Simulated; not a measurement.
# Al₂O₃: Seebeck coefficient of holes by PBEsol and r²SCAN

Al₂O₃ (space group R3̄, No. 148), with a = 4.814 Å and c = 13.444 Å. The same cell, computed in the unnamed code with PBEsol and r²SCAN; rigid bands, constant relaxation time.

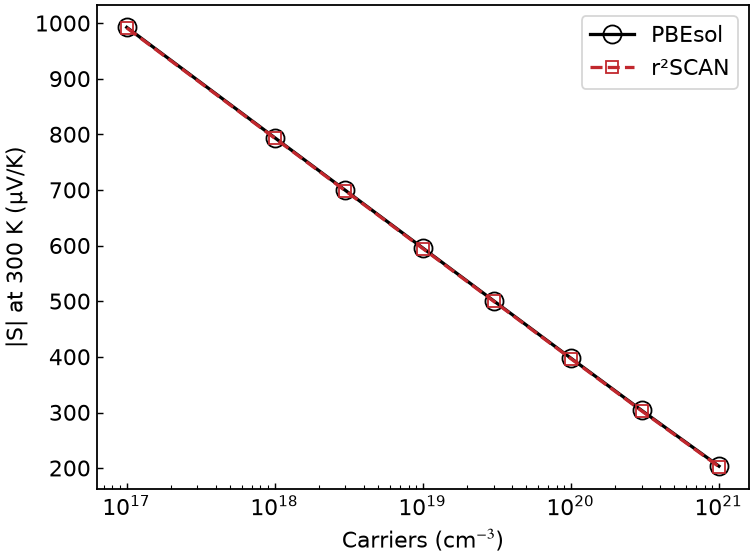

| functional | gap (eV) | |S| at 10²⁰ cm⁻³ (µV/K) |
| --- | --- | --- |
| PBEsol | 5.82 | 398 |
| r²SCAN | 6.79 | 397 |

The gap ranges from 5.82 to 6.79 eV, but |S| of holes at 10²⁰ cm⁻³ differs by less than 1 µV/K: with one kind of carrier S depends on the shape of its own band edge, not on the gap. A crystal with so wide a gap can hardly be doped like this; the curves show what its bands alone would give. Al₂O₃ normally takes another structure (R3̄c).

Measured cost of this study's runs, whether or not they are used above (unnamed code, Al2O3, 10 atoms, k-mesh 6×6×6, cutoff 600 eV), all on 8 threads of Arm Neoverse V1, shared host:

| run | level | dense mesh | runs | wall time |
| --- | --- | --- | --- | --- |
| SCF | PBEsol | – | 1 | 1.8 s |
| cell relaxation | PBEsol | – | 2 | 5 to 9.4 s each |
| SCF, dense-mesh levels and bands, from a saved state | PBEsol | 12×12×12 | 1 | 11 s |
| SCF and states at listed k-points, from a saved state | PBEsol | – | 3 | 2.1 to 4.7 s each |
| SCF | r2SCAN | – | 1 | 3.7 s |
| SCF, dense-mesh levels and bands, from a saved state | r2SCAN | 12×12×12 | 1 | 15 s |
| SCF and states at listed k-points, from a saved state | r2SCAN | – | 3 | 3.9 to 8.8 s each |

Each time is that of one step. Some steps read the files of earlier runs, which need not all be listed here.
